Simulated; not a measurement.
# Ti₃Sn in the zone of its parent lattice

Ti₃Sn, cubic, space group Pm3̄m (No. 221), a = 4.157 Å. The primitive cell is four times as large as that of a simpler lattice with one atom a cell, if the elements that take turns on its sites are counted as one. Each dot is a state; its area is the share of a small-cell state that it holds at that k. Computed with r²SCAN (a plane-wave cutoff of 500 eV and 8 × 8 × 8 k-points). Zero is the Fermi level. Labels are those of the small cell's zone, taken as ideal.

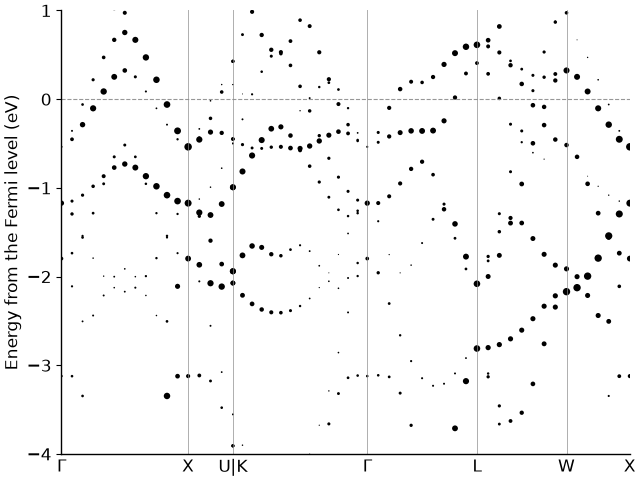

Between −4.0 eV and the Fermi level, 13 % of the weight lies in levels that hold at least 0.8 of a state (levels at one energy counted together), and 58 % in levels under half. Levels that share a state thus hold most of the filled weight in this range. Deeper bands aren't counted, and may be mixed less or more.

Spin–orbit coupling is left out; with Sn it would split and shift some states. The run says nothing on whether this crystal structure is the stable one.

The run (SCF, states at listed k-points, bands and DOS, r2SCAN, Ti3Sn, 4 atoms, k-mesh 8×8×8, cutoff 500 eV, dense mesh 12×12×12) took 5.4 s on 4 threads of AMD EPYC 9R14 (Zen 4), shared host.
